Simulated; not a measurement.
# C₆H₁₂N₂O: single points with varied inputs

How do the results and run time of C₆H₁₂N₂O respond when the settings are drawn wide?

Program: an electronic-structure code, Gaussian basis. Level of theory: the settings change from run to run. These are calculated values, not measurements.

**1. The geometry**

An earlier PBE0-D4 in a triple-zeta def2 set relaxation fixed the geometry.

SMILES `C/N=C\C=C(\NC)OC`, 21 atoms, charge 0, spin multiplicity 1.

Atoms are counted from 1 here; the program's logs count them from 0.

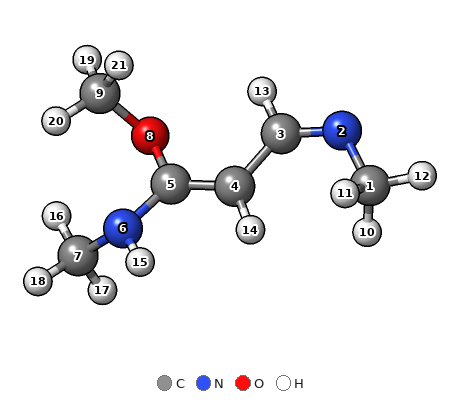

The structure; carbon grey, nitrogen blue, oxygen red, hydrogen white; atoms are numbered from 1 in the order of the file.

**2. RPA/6-31G***

Input file in.yaml:

```yaml
crystal:
  periodic: [false, false, false]
  atoms:
    - {symbol: C, position_ang: [2.416044, -0.599615, -2.717317]}
    - {symbol: N, position_ang: [2.796708, -0.119139, -1.410238]}
    - {symbol: C, position_ang: [1.878772, 0.080019, -0.548211]}
    - {symbol: C, position_ang: [0.457119, -0.116719, -0.700801]}
    - {symbol: C, position_ang: [-0.426382, 0.131203, 0.291034]}
    - {symbol: N, position_ang: [-1.754257, -0.220276, 0.250516]}
    - {symbol: C, position_ang: [-2.769068, 0.724408, 0.676308]}
    - {symbol: O, position_ang: [-0.034857, 0.750894, 1.426801]}
    - {symbol: C, position_ang: [-0.183085, -0.004513, 2.621725]}
    - {symbol: H, position_ang: [1.732161, 0.088884, -3.231713]}
    - {symbol: H, position_ang: [1.922990, -1.580190, -2.672447]}
    - {symbol: H, position_ang: [3.307601, -0.706064, -3.336906]}
    - {symbol: H, position_ang: [2.202335, 0.449684, 0.425691]}
    - {symbol: H, position_ang: [0.066472, -0.485242, -1.641569]}
    - {symbol: H, position_ang: [-1.991196, -0.723503, -0.589971]}
    - {symbol: H, position_ang: [-2.512236, 1.133077, 1.652145]}
    - {symbol: H, position_ang: [-2.884820, 1.564251, -0.020132]}
    - {symbol: H, position_ang: [-3.724113, 0.205938, 0.766346]}
    - {symbol: H, position_ang: [0.122956, 0.650301, 3.435799]}
    - {symbol: H, position_ang: [-1.214996, -0.328656, 2.776136]}
    - {symbol: H, position_ang: [0.467154, -0.884045, 2.594107]}
basis:
  gaussian: {orbitals: "6-31G*"}
hamiltonian: {xc: {name: r2SCAN}}
correlation: {method: rpa}
```

The run is started by

```bash
> dft run in.yaml --threads 5 --pin off --events-out ev --progress --plain --max-ram 66560MiB --backend cpu
```

Output:

```text
Functional definition: r2SCAN
  name "r2SCAN"
  cite "Furness, Kaplan, Ning, Perdew & Sun, J. Phys. Chem. Lett. 11, 8208 (2020) doi:10.1021/acs.jpclett.0c02405"
  cite "Furness, Kaplan, Ning, Perdew & Sun, J. Phys. Chem. Lett. 11, 9248 (2020) doi:10.1021/acs.jpclett.0c03077"
  parent r2scan
  parameter k0 = 0.174
  parameter k1 = 0.065
  parameter a1 = 4.9479
  exchange = r2scan_x(k0 = k0, k1 = k1, a1 = a1)
  correlation = r2scan_c
1655 factors; integrals over basis functions are off by at most 1.1e-3 eV
mean field evaluation 1: about -11423.8141 eV, gradient 7.4e1 eV
mean field evaluation 2: about -11423.8038 eV, gradient 7.4e1 eV
mean field evaluation 4: about -11432.7179 eV, gradient 3.8e1 eV
mean field evaluation 8: about -11436.2957 eV, gradient 9.7e-1 eV
mean field evaluation 16: about -11436.2989 eV, gradient 1.0e-3 eV
mean field -11436.29891821 eV, -420.2762334422 hartree, gradient 2.5e-6 eV, S^2 0.000000; 0 other end points of the search recorded, 0 dependent functions left out
9 core orbitals not correlated: weight in the atoms' cores, before any rotation towards them, 1.000 or more for the frozen orbitals, at most 0.000 for the correlated occupied ones
reference -11369.82871544 eV, -417.8334985456 hartree; 26, 26 occupied and 124, 124 virtual orbitals, 1655 factors
Total energy: -11421.96183338 eV, -419.7493552928 hartree
```

Run time: 11 s. Hardware: 5 threads of AMD EPYC 7R13, shared host; peak memory 0.43 GiB.

**3. MP2/def2-TZVPD**

Options: charge -1, multiplicity 2, correlated electrons set to outside_noble_gas, the search for lower states set to off.

Edit in.yaml of step 2 so:

```diff
@@ -25,4 +25,7 @@
 basis:
-  gaussian: {orbitals: "6-31G*"}
-hamiltonian: {xc: {name: r2SCAN}}
-correlation: {method: rpa}
+  gaussian: {orbitals: def2-TZVPD}
+total_charge: -1
+magnetization: {spin_polarized: true, initial_magnetization: 1}
+hamiltonian: {xc: {name: HF}}
+correlation: {method: mp2, electrons: outside_noble_gas}
+scf: {lower_state_search: off}
```

The run is started by

```bash
> dft run in.yaml --threads 5 --pin off --events-out ev --progress --plain --max-ram 66560MiB --backend cuda --devices 0, --max-vram 37GiB
```

Output, shortened:

```text
Functional definition: HF
  name "HF"
  cite "Fock, Z. Phys. 61, 126 (1930) doi:10.1007/BF01340294"
  parent pbe
[...]
3054 factors; integrals over basis functions are off by at most 8.5e-4 eV
[...]
mean field -11373.95818078 eV, -417.9852535979 hartree, gradient 2.7e-6 eV, S^2 0.853838; 0 other end points of the search recorded, 0 dependent functions left out
9 core orbitals not correlated: weight in the atoms' cores, before any rotation towards them, 1.000 or more for the frozen orbitals, at most 0.000 for the correlated occupied ones
reference -11373.95818078 eV, -417.9852535979 hartree; 27, 26 occupied and 408, 409 virtual orbitals, 3054 factors
second order -44.73250179 eV of doubles, -0.00000000 eV of singles
Total energy: -11418.69068257 eV, -419.6291427180 hartree
Checks for a lower state left out: stability, starts, cluster_reference, orbital_swaps, neighbouring_geometries, increment
```

It took 12 s on 1 × H100 (card shared with other runs) with 5 threads of AMD EPYC 7R13, shared host; peak host memory 0.99 GiB.

⟨S²⟩ 0.854. The spin excess of 0.10 shows a contaminated determinant.

**4. revPBE0/cc-pVDZ**

This run has charge +1, multiplicity 2, density fitting with def2-universal-jkfit, D4 dispersion.

Edit in.yaml of step 3 so:

```diff
@@ -25,7 +25,6 @@
 basis:
-  gaussian: {orbitals: def2-TZVPD}
-total_charge: -1
+  gaussian: {orbitals: cc-pVDZ, fitting: {mean_field: def2-universal-jkfit}}
+total_charge: 1
 magnetization: {spin_polarized: true, initial_magnetization: 1}
-hamiltonian: {xc: {name: HF}}
-correlation: {method: mp2, electrons: outside_noble_gas}
-scf: {lower_state_search: off}
+hamiltonian: {xc: {name: revPBE0}, dispersion: d4}
+output: {forces: true}
```

The run is started by

```bash
> dft run in.yaml --threads 5 --pin off --events-out ev --progress --plain --max-ram 66560MiB --backend cpu
```

Output, shortened:

```text
Functional definition: revPBE0
  name "revPBE0"
  cite "Zhang & Yang, Phys. Rev. Lett. 80, 890 (1998) doi:10.1103/PhysRevLett.80.890"
  cite "Adamo & Barone, J. Chem. Phys. 110, 6158 (1999) doi:10.1063/1.478522"
  cite "Perdew, Burke & Ernzerhof, Phys. Rev. Lett. 77, 3865 (1996) doi:10.1103/PhysRevLett.77.3865"
[...]
897 factors; integrals over basis functions are off by at most 2.4e-1 eV
[...]
mean field -11431.32742553 eV, -420.0935344563 hartree, gradient 1.4e-5 eV, S^2 0.784347; 2 other end points of the search recorded, 0 dependent functions left out
[...]
reference -11431.32747048 eV, -420.0935361079 hartree; 35, 34 occupied and 151, 152 virtual orbitals, 897 factors
Total energy: -11432.33113817 eV, -420.1304202154 hartree
Atom 0 at     2.416044    -0.599615    -2.717317 Å, force     0.346800     0.405578    -0.362010 eV/Å
[...]
Atom 11 at     3.307601    -0.706064    -3.336906 Å, force     0.184506    -0.050537    -0.085761 eV/Å
Atom 12 at     2.202335     0.449684     0.425691 Å, force     0.029577     0.167450     0.186099 eV/Å
Atom 13 at     0.066472    -0.485242    -1.641569 Å, force    -0.085793    -0.202280    -0.247079 eV/Å
Atom 14 at    -1.991196    -0.723503    -0.589971 Å, force    -0.219918    -0.365593    -0.370395 eV/Å
Atom 15 at    -2.512236     1.133077     1.652145 Å, force     0.047414     0.098520     0.206733 eV/Å
Atom 16 at    -2.884820     1.564251    -0.020132 Å, force     0.150213    -0.018078    -0.297434 eV/Å
Atom 17 at    -3.724113     0.205938     0.766346 Å, force    -0.191641    -0.142823    -0.001102 eV/Å
Atom 18 at     0.122956     0.650301     3.435799 Å, force     0.062881     0.174951     0.144874 eV/Å
Atom 19 at    -1.214996    -0.328656     2.776136 Å, force    -0.227840    -0.018976     0.050833 eV/Å
Atom 20 at     0.467154    -0.884045     2.594107 Å, force     0.181269    -0.136150    -0.034972 eV/Å
Dipole moment:    -0.921194    -0.250208    -0.120062 e Å
```

It took 15 s on 5 threads of AMD EPYC 7R13, shared host; peak memory 0.67 GiB.

Largest force 4.604 eV/Å, ⟨S²⟩ 0.784.

**5. BHLYP/def2-SVPD**

Set apart from the defaults: D4 dispersion.

Edit in.yaml of step 4 so:

```diff
@@ -25,6 +25,4 @@
 basis:
-  gaussian: {orbitals: cc-pVDZ, fitting: {mean_field: def2-universal-jkfit}}
-total_charge: 1
-magnetization: {spin_polarized: true, initial_magnetization: 1}
-hamiltonian: {xc: {name: revPBE0}, dispersion: d4}
+  gaussian: {orbitals: def2-SVPD}
+hamiltonian: {xc: {name: BHLYP}, dispersion: d4}
 output: {forces: true}
```

The run is started by

```bash
> dft run in.yaml --threads 5 --pin off --events-out ev --progress --plain --max-ram 66560MiB --backend cuda --devices 0, --max-vram 37GiB
```

Output:

```text
Functional definition: BHLYP
  name "BHLYP"
  cite "Becke, J. Chem. Phys. 98, 1372 (1993) doi:10.1063/1.464304"
  cite "Becke, Phys. Rev. A 38, 3098 (1988) doi:10.1103/PhysRevA.38.3098"
  cite "Lee, Yang & Parr, Phys. Rev. B 37, 785 (1988) doi:10.1103/PhysRevB.37.785"
  parameter a = 0.5
  exchange = (1 - a)*b88_x + a*exact_x
  correlation = lyp_c
2770 factors; integrals over basis functions are off by at most 1.0e-3 eV
mean field evaluation 1: about -11420.4690 eV, gradient 5.7e1 eV
mean field evaluation 2: about -11421.8364 eV, gradient 5.4e1 eV
mean field evaluation 4: about -11428.0931 eV, gradient 3.9e0 eV
mean field evaluation 8: about -11428.5501 eV, gradient 3.1e-1 eV
mean field evaluation 16: about -11428.5503 eV, gradient 4.5e-4 eV
mean field -11428.55033428 eV, -419.9914782351 hartree, gradient 4.2e-5 eV, S^2 0.000000; 0 other end points of the search recorded, 0 dependent functions left out
the calculation of the forces begins
reference -11428.55056934 eV, -419.9914868733 hartree; 35, 35 occupied and 244, 244 virtual orbitals, 2770 factors
Total energy: -11429.07514417 eV, -420.0107646427 hartree
Atom 0 at     2.416044    -0.599615    -2.717317 Å, force     0.136987    -0.000174    -0.051179 eV/Å
Atom 1 at     2.796708    -0.119139    -1.410238 Å, force    -0.587549    -0.023502     0.147492 eV/Å
Atom 2 at     1.878772     0.080019    -0.548211 Å, force     0.666095     0.090362    -0.071891 eV/Å
Atom 3 at     0.457119    -0.116719    -0.700801 Å, force    -0.321491    -0.017060     0.009857 eV/Å
Atom 4 at    -0.426382     0.131203     0.291034 Å, force     0.225675     0.120798    -0.003100 eV/Å
Atom 5 at    -1.754257    -0.220276     0.250516 Å, force    -0.047411     0.033952    -0.225759 eV/Å
Atom 6 at    -2.769068     0.724408     0.676308 Å, force    -0.013754     0.001482     0.046265 eV/Å
Atom 7 at    -0.034857     0.750894     1.426801 Å, force    -0.238605    -0.454817     0.002761 eV/Å
Atom 8 at    -0.183085    -0.004513     2.621725 Å, force     0.085392     0.161488    -0.029309 eV/Å
Atom 9 at     1.732161     0.088884    -3.231713 Å, force     0.045614    -0.019364     0.043533 eV/Å
Atom 10 at     1.922990    -1.580190    -2.672447 Å, force     0.036029     0.051672     0.022998 eV/Å
Atom 11 at     3.307601    -0.706064    -3.336906 Å, force    -0.061299     0.004919     0.032893 eV/Å
Atom 12 at     2.202335     0.449684     0.425691 Å, force    -0.037543    -0.033542    -0.065366 eV/Å
Atom 13 at     0.066472    -0.485242    -1.641569 Å, force    -0.005837    -0.010350     0.086236 eV/Å
Atom 14 at    -1.991196    -0.723503    -0.589971 Å, force     0.037358     0.076886     0.205127 eV/Å
Atom 15 at    -2.512236     1.133077     1.652145 Å, force    -0.018950    -0.014911    -0.056626 eV/Å
Atom 16 at    -2.884820     1.564251    -0.020132 Å, force     0.022398    -0.055510     0.029356 eV/Å
Atom 17 at    -3.724113     0.205938     0.766346 Å, force     0.046454     0.025753    -0.013167 eV/Å
Atom 18 at     0.122956     0.650301     3.435799 Å, force    -0.018619    -0.046408    -0.039612 eV/Å
Atom 19 at    -1.214996    -0.328656     2.776136 Å, force     0.086830     0.043720    -0.045425 eV/Å
Atom 20 at     0.467154    -0.884045     2.594107 Å, force    -0.037774     0.064605    -0.025083 eV/Å
Dipole moment:    -1.081781    -0.158100     0.292476 e Å
```

Wall time 9.5 s (1 × H100 (card shared with other runs) with 5 threads of AMD EPYC 7R13, shared host); peak host memory 0.94 GiB.

Largest force 0.676 eV/Å, dipole 5.44 D.

[end of part 1 of 2]
